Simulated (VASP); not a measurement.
ZnNi: hyperfine calculation (part 1 of 2)

- system: ZnNi (P4/mmm, 2 atoms in the cell)
- method: Kohn-Sham DFT of a periodic cell, MS2, VASP PAW PBE potentials, recommended, spin-polarised (VASP 6.6.1)

The structure derives from an entry of the Crystallography Open Database. Some settings of this run were made unusual or wrong on purpose.

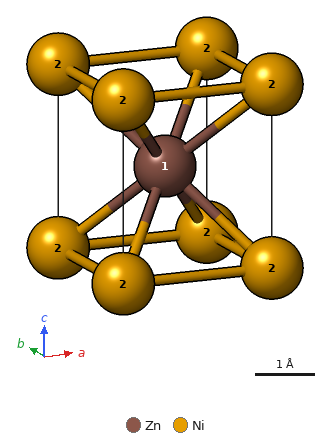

Figure 1. The structure (ball-and-stick view of the cell of the calculation, seen slightly off an axis; atoms are numbered from 1 in the order of the input). Near neighbours in the crystal (not all of them lie inside the picture): Zn has 8 Ni at 2.52 Å and 4 Zn at 2.75 Å; Ni has 4 Ni at 2.75 Å and 8 Zn at 2.52 Å.

INCAR:
```
SYSTEM = ZnNi
PREC     = Accurate       ! precision mode
ENCUT    = 520            ! plane-wave cutoff, eV
EDIFF    = 1E-6           ! SCF threshold, eV
ISMEAR   = -1             ! smearing method
SIGMA    = 5.0            ! smearing width, eV
LREAL    = .False.        ! projectors in reciprocal space
LASPH    = .True.         ! aspherical terms in the spheres
NELM     = 90             ! most SCF steps
ALGO     = Normal         ! electronic algorithm
ISIF     = 2              ! what is computed and relaxed
LWAVE    = .False.        ! write WAVECAR
LCHARG   = .False.        ! write CHGCAR
ISPIN    = 2              ! spin polarisation
MAGMOM   = 0 0.61         ! initial moments
LORBIT   = 11             ! projections on sites
LMAXMIX  = 4              ! l up to which the mixer works
METAGGA  = MS2            ! meta-GGA
LMIXTAU  = .True.       
LHYPERFINE= .True.
```

KPOINTS:
```
Automatic mesh
0
Gamma
  10 10 8
  0 0 0
```

POSCAR:
```
Zn Ni
 1.0000000000000000
     2.7541809100000001    0.0000000000000000    0.0000000000000000
     0.0000000000000000    2.7541809100000001    0.0000000000000000
     0.0000000000000000    0.0000000000000000    3.2140000000000000
 Zn  Ni 
   1   1
Cartesian
  1.3770904550000000  1.3770904550000000  1.6070000000000000
  0.0000000000000000  0.0000000000000000  0.0000000000000000
```

Run on 1 thread of Intel Xeon (Granite Rapids), 192 GiB of memory available, shared host.

Launched with:
```bash
ase convert -i cif -o vasp ZnNi.cif POSCAR
cat potpaw_PBE.64/Zn/POTCAR potpaw_PBE.64/Ni/POTCAR > POTCAR
mpirun -np 1 vasp_std > vasp.out
```

OSZICAR:
```
N       E                     dE             d eps       ncg     rms          rms(c)
DAV:   1     0.405050465222E+02    0.40505E+02   -0.10123E+04  6604   0.205E+03
DAV:   2    -0.650921377705E+02   -0.10560E+03   -0.10309E+03  6328   0.308E+02
DAV:   3    -0.686333266619E+02   -0.35412E+01   -0.34745E+01  7721   0.663E+01
DAV:   4    -0.687142586611E+02   -0.80932E-01   -0.80029E-01  8268   0.561E+00
DAV:   5    -0.687172680693E+02   -0.30094E-02   -0.29960E-02  7763   0.604E-01    0.285E+01
DAV:   6    -0.528379671192E+02    0.15879E+02   -0.83288E+01  6400   0.212E+02    0.280E+01
DAV:   7    -0.508732824574E+02    0.19647E+01   -0.14055E+01  6552   0.842E+01    0.110E+01
DAV:   8    -0.506469881944E+02    0.22629E+00   -0.21542E+00  7815   0.344E+01    0.494E+00
DAV:   9    -0.505466945669E+02    0.10029E+00   -0.20916E-01  8894   0.130E+01    0.137E+00
DAV:  10    -0.505435690415E+02    0.31255E-02   -0.15194E-02  7182   0.160E+00    0.450E-01
DAV:  11    -0.505406355673E+02    0.29335E-02   -0.95205E-03  6559   0.181E+00    0.120E-01
DAV:  12    -0.505408105156E+02   -0.17495E-03   -0.70508E-04  9188   0.329E-01    0.618E-02
DAV:  13    -0.505407856861E+02    0.24829E-04   -0.22033E-04  6636   0.261E-01    0.229E-02
DAV:  14    -0.505415489303E+02   -0.76324E-03   -0.71160E-03  8075   0.614E-02    0.258E-02
DAV:  15    -0.505415677269E+02   -0.18797E-04   -0.18688E-04  3521   0.675E-03    0.259E-02
DAV:  16    -0.505415357023E+02    0.32025E-04   -0.75224E-06  3381   0.184E-02    0.122E-02
DAV:  17    -0.505415186235E+02    0.17079E-04   -0.16501E-06  3353   0.993E-03    0.605E-03
DAV:  18    -0.505415216440E+02   -0.30205E-05   -0.28805E-07  3234   0.634E-03    0.179E-03
DAV:  19    -0.505415256805E+02   -0.40366E-05   -0.12971E-07  3185   0.189E-03    0.155E-03
DAV:  20    -0.505415272681E+02   -0.15876E-05   -0.73674E-08  3178   0.302E-03    0.216E-04
DAV:  21    -0.505415273614E+02   -0.93336E-07   -0.43431E-08  3178   0.520E-04
   1 F= -.50541527E+02 E0= -.17815475E+02  d E =-.654521E+02  mag=     0.0000
```

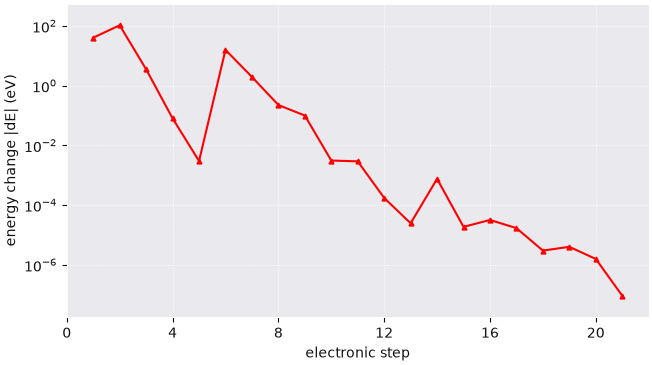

Figure 2. Convergence of the self-consistent field: energy change |dE| against the electronic step. It takes 21 electronic steps. The density is held fixed in the first few steps, and dE rises again when its update begins.

Parts of OUTCAR:
```
SYSTEM = ZnNi
   PREC = Accurate
   ENCUT = 520
   EDIFF = 1E-6
   ISMEAR = -1
   LREAL = .False.
   LASPH = .True.
   NELM = 90
   ISIF = 2
   ISPIN = 2
   LORBIT = 11
   METAGGA = MS2

 ion  position               nearest neighbor table
   1  0.500  0.500  0.500-   2 2.52   2 2.52   2 2.52   2 2.52   2 2.52   2 2.52   2 2.52   2 2.52

   2  0.000  0.000  0.000-   1 2.52   1 2.52   1 2.52   1 2.52   1 2.52   1 2.52   1 2.52   1 2.52

  LATTYP: Found a simple tetragonal cell.
 ALAT       =     2.7541809100
 C/A-ratio  =     1.1669531178

  Lattice vectors:

 A1 = (   2.7541809100,   0.0000000000,   0.0000000000)
 A2 = (   0.0000000000,   2.7541809100,   0.0000000000)
 A3 = (   0.0000000000,   0.0000000000,   3.2140000000)

Analysis of symmetry for initial positions (statically):
=====================================================================
 Subroutine PRICEL returns:
 Original cell was already a primitive cell.

 Routine SETGRP: Setting up the symmetry group for a
 simple tetragonal supercell.

 Subroutine GETGRP returns: Found 16 space group operations
 (whereof 16 operations were pure point group operations)
 out of a pool of 16 trial point group operations.

The static configuration has the point symmetry D_4h.

Analysis of symmetry for dynamics (positions and initial velocities):
=====================================================================
 Subroutine PRICEL returns:
 Original cell was already a primitive cell.

 Routine SETGRP: Setting up the symmetry group for a
 simple tetragonal supercell.

 Subroutine GETGRP returns: Found 16 space group operations
 (whereof 16 operations were pure point group operations)
 out of a pool of 16 trial point group operations.

The dynamic configuration has the point symmetry D_4h.

Analysis of structural, dynamic, and magnetic symmetry:
=====================================================================
 Subroutine PRICEL returns:
 Original cell was already a primitive cell.

 Routine SETGRP: Setting up the symmetry group for a
 simple tetragonal supercell.

 Subroutine GETGRP returns: Found 16 space group operations
 (whereof 16 operations were pure point group operations)
 out of a pool of 16 trial point group operations.

The overall configuration has the point symmetry D_4h.

 Subroutine INISYM returns: Found 16 space group operations
 (whereof 16 operations are pure point group operations),
 and found     1 'primitive' translations

----------------------------------------------------------------------------------------

                                     Primitive cell

  volume of cell :      24.3798

  direct lattice vectors                    reciprocal lattice vectors
     2.754180910  0.000000000  0.000000000     0.363084355  0.000000000  0.000000000
     0.000000000  2.754180910  0.000000000     0.000000000  0.363084355  0.000000000
     0.000000000  0.000000000  3.214000000     0.000000000  0.000000000  0.311138768

  length of vectors
     2.754180910  2.754180910  3.214000000     0.363084355  0.363084355  0.311138768

  position of ions in fractional coordinates (direct lattice)
     0.500000000  0.500000000  0.500000000
     0.000000000  0.000000000  0.000000000

  ion indices of the primitive-cell ions
   primitive index   ion index
                 1           1
                 2           2

----------------------------------------------------------------------------------------

 KPOINTS: Automatic mesh

Automatic generation of k-mesh.
 Grid dimensions read from file:
 generate k-points for:   10   10    8

 Generating k-lattice:

  Cartesian coordinates                     Fractional coordinates (reciprocal lattice)
     0.036308436  0.000000000  0.000000000     0.100000000  0.000000000  0.000000000
     0.000000000  0.036308436  0.000000000     0.000000000  0.100000000  0.000000000
     0.000000000  0.000000000  0.038892346     0.000000000  0.000000000  0.125000000

  Length of vectors
     0.036308436  0.036308436  0.038892346

  Shift w.r.t. Gamma in fractional coordinates (k-lattice)
     0.000000000  0.000000000  0.000000000

 Subroutine IBZKPT returns following result:
 ===========================================

 Found    105 irreducible k-points:

 Following reciprocal coordinates:
            Coordinates               Weight
  0.000000  0.000000  0.000000      1.000000
  0.100000  0.000000  0.000000      4.000000
  0.200000  0.000000  0.000000      4.000000
  0.300000  0.000000  0.000000      4.000000
  0.400000  0.000000  0.000000      4.000000
  0.500000  0.000000  0.000000      2.000000
  0.100000  0.100000  0.000000      4.000000
  0.200000  0.100000  0.000000      8.000000
  0.300000  0.100000  0.000000      8.000000
  0.400000  0.100000  0.000000      8.000000
  0.500000  0.100000  0.000000      4.000000
  0.200000  0.200000  0.000000      4.000000
  0.300000  0.200000  0.000000      8.000000
  0.400000  0.200000  0.000000      8.000000
  0.500000  0.200000  0.000000      4.000000
  0.300000  0.300000  0.000000      4.000000
  0.400000  0.300000  0.000000      8.000000
  0.500000  0.300000  0.000000      4.000000
  0.400000  0.400000  0.000000      4.000000
  0.500000  0.400000  0.000000      4.000000
  0.500000  0.500000  0.000000      1.000000
  0.000000  0.000000  0.125000      2.000000
  0.100000  0.000000  0.125000      8.000000
  0.200000  0.000000  0.125000      8.000000
 [... further k-points ...]
   k-points           NKPTS =    105   k-points in BZ     NKDIM =    105   number of bands    NBANDS=     15
   number of dos      NEDOS =    301   number of ions     NIONS =      2
   total plane-waves  NPLWV =   9600
   dimension x,y,z NGX =    20 NGY =   20 NGZ =   24
   dimension x,y,z NGXF=    40 NGYF=   40 NGZF=   48
   ions per type =               1   1
   NGX,Y,Z   is equivalent  to a cutoff of  12.07, 12.07, 12.41 a.u.
   NGXF,Y,Z  is equivalent  to a cutoff of  24.14, 24.14, 24.83 a.u.
 SYSTEM =  ZnNi
   PREC   = accura    normal or accurate (medium, high low for compatibility)
   ISTART =      0    job   : 0-new  1-cont  2-samecut
   ICHARG =      2    charge: 1-file 2-atom 10-const
   ISPIN  =      2    spin polarized calculation?
   LNONCOLLINEAR =      F non collinear calculations
   LSORBIT =      F    spin-orbit coupling
   LASPH  =      T    aspherical Exc in radial PAW
   ENCUT  =  520.0 eV  38.22 Ry    6.18 a.u.   5.12  5.12  5.98*2*pi/ulx,y,z
   NELM   =     90;   NELMIN=  2; NELMDL= -5     # of ELM steps
   EDIFF  = 0.1E-05   stopping-criterion for ELM
   LREAL  =      F    real-space projection
   EDIFFG = 0.1E-04   stopping-criterion for IOM
   NSW    =      0    number of steps for IOM
   IBRION =     -1    ionic relax: 0-MD 1-quasi-New 2-CG
   NFREE  =      0    steps in history (QN), initial steepest desc. (CG)
   ISIF   =      2    stress and relaxation
   ISYM   =      2    0-nonsym 1-usesym 2-fastsym
   POTIM  = 0.5000    time-step for ionic-motion
   TEBEG  =    0.0;   TEEND  =   0.0 temperature during run
   PSTRESS=    0.0 pullay stress
   NELECT =      22.0000    total number of electrons
   NUPDOWN=      -1.0000    fix difference up-down
   EMIN   =  10.00;   EMAX   =-10.00  energy-range for DOS
   EFERMI =   0.00;   METHOD = LEGACY
   ISMEAR =    -1;   SIGMA  =   5.00  broadening in eV -4-tet -1-fermi 0-gaus
   EFERMI_NEDOS =   21; number of points for ismear=-14 and -15
   IALGO  =     38    algorithm
   IMIX   =      4    mixing-type and parameters
     AMIX     =   0.40;   BMIX     =  1.00
     AMIX_MAG =   1.60;   BMIX_MAG =  1.00
  volume/ion in A,a.u.               =      12.19        82.26
  Fermi-wavevector in a.u.,A,eV,Ry     =   1.581996  2.989539 34.051467  2.502712
  Thomas-Fermi vector in A             =   2.681987
   LORBIT       =     11    0 simple, 1 ext, 2 COOP (PROOUT), +10 PAW based schemes
   METAGGA = MS2    functional components
   LHFCALC =     F    Hartree Fock is set to
   AEXX    =    0.0000 exact exchange contribution
   IVDW    =     0    specifies the selected vdW correction
   LEPSILON=     F    determine dielectric tensor
   LRPA    =     F    only Hartree local field effects (RPA)
 spin polarized calculation
  energy-cutoff  :      520.00
  volume of cell :       24.38
 maximum number of plane-waves:       672
   NGX = 11   NGY = 11   NGZ = 11

 number of electron      21.9999997 magnetization       0.0000045

 number of electron      21.9999997 magnetization      -0.0000001

 Free energy of the ion-electron system (eV)
  ---------------------------------------------------
  ext. energy  EPLUGINS =         0.00000000
  ---------------------------------------------------
  free energy    TOTEN  =       -50.54152736 eV

  energy without entropy =       14.91057661  energy(sigma->0) =      -17.81547537

 E-fermi :   8.9504     XC(G=0): -13.8471     alpha+bet :-11.9904
```

The VASP run behind this (2 atoms in its input) needed 2.2 min on one MPI rank of Intel Xeon 6975P-C (Granite Rapids). The machine was shared with other jobs.
